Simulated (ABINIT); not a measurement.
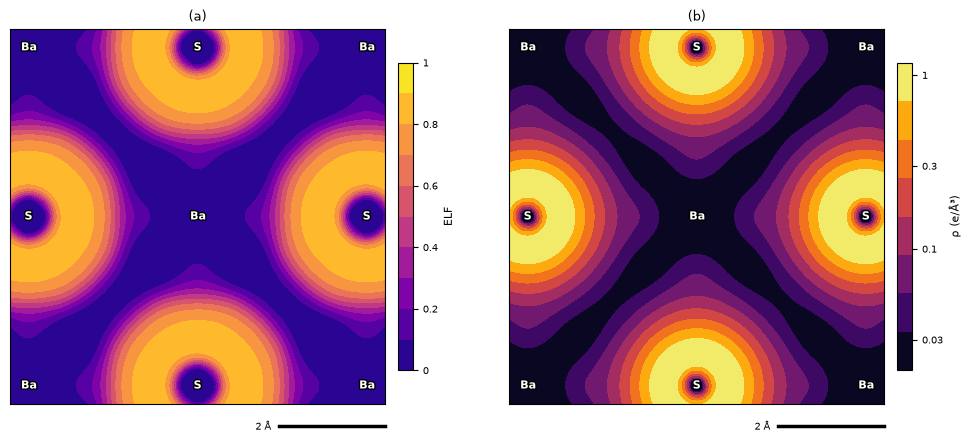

Figure 1: BaS. (a) electron localisation function; (b) valence pseudo-density on the (100) plane of the conventional cell.

Space group Fm-3m; computed pressure about −6 GPa in this cell.

The calculation used ABINIT Kohn-Sham DFT of a periodic cell, LDA, HGH LDA in ABINIT.

Question: What does the map show?

Answer: Atoms in the plane: Ba and S. Ba–S (3.19 Å): the density is about 0.11 e/Å³ at the midpoint; the ELF peaks at about 0.85 in the valence shell of S, 0.9 Å from its nucleus, and falls to about 0.15 next to Ba; a largely ionic contact. Between the atoms the lowest density in this plane is 0.03 e/Å³.

Timing: the LDA band structure behind this (2 atoms in its input) needed 74 s of wall time on one thread of Arm Neoverse V1. Launch command: `abinit run.abi > log 2>&1`. The host was shared with other jobs, which can slow a run.
